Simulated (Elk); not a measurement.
# Density of states of LaCo₂P₂, spin by spin

LaCo₂P₂, tetragonal, space group I4/mmm (No. 139); a = 3.800 Å and c = 11.014 Å. Calculated in Elk with the PBE functional (14 × 14 × 14 k-points). The cell is a computed one from the Materials Project. Zero is the Fermi level. The minority spin is drawn to the left.

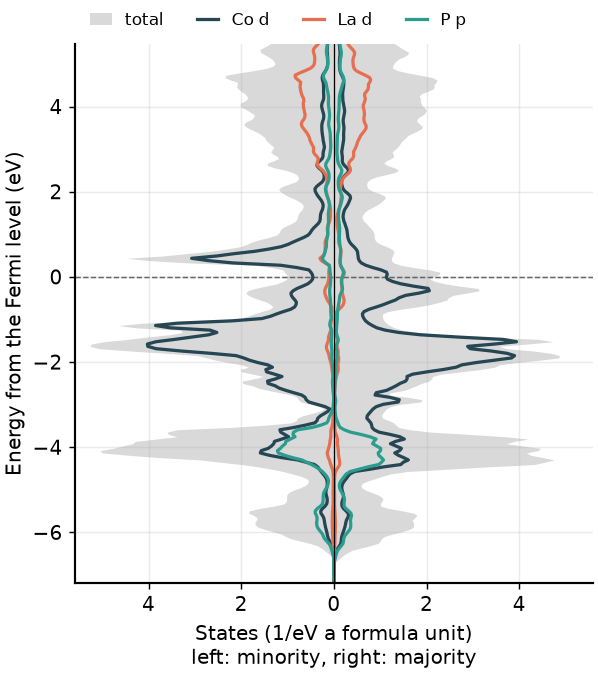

The two spins differ by 1.04 electrons a formula unit: a spin moment of 1.04 μB. At the Fermi level the majority spin has 2.1 and the minority spin 1.0 states per eV and formula unit, 2.1 times as many in the majority spin. Centres of the Co d states: −1.6 eV for the majority spin and −1.1 eV for the minority spin, so exchange splits them by 0.5 eV. PBE tends to exaggerate the moments of weak itinerant magnets. Of the few simple magnetic orders tried, parallel moments have the lowest energy. That alone doesn't make LaCo₂P₂ a ferromagnet, since spirals and orders with longer periods weren't among them. The curves by orbital count only what lies inside spheres round the atoms.

Cost of the run (Elk, PBE, LAPW, spin-polarised, LaCo2P2, 5 atoms, k-mesh 14×14×14): 9.5 min of wall time on 4 threads of Arm Neoverse V1, shared host.
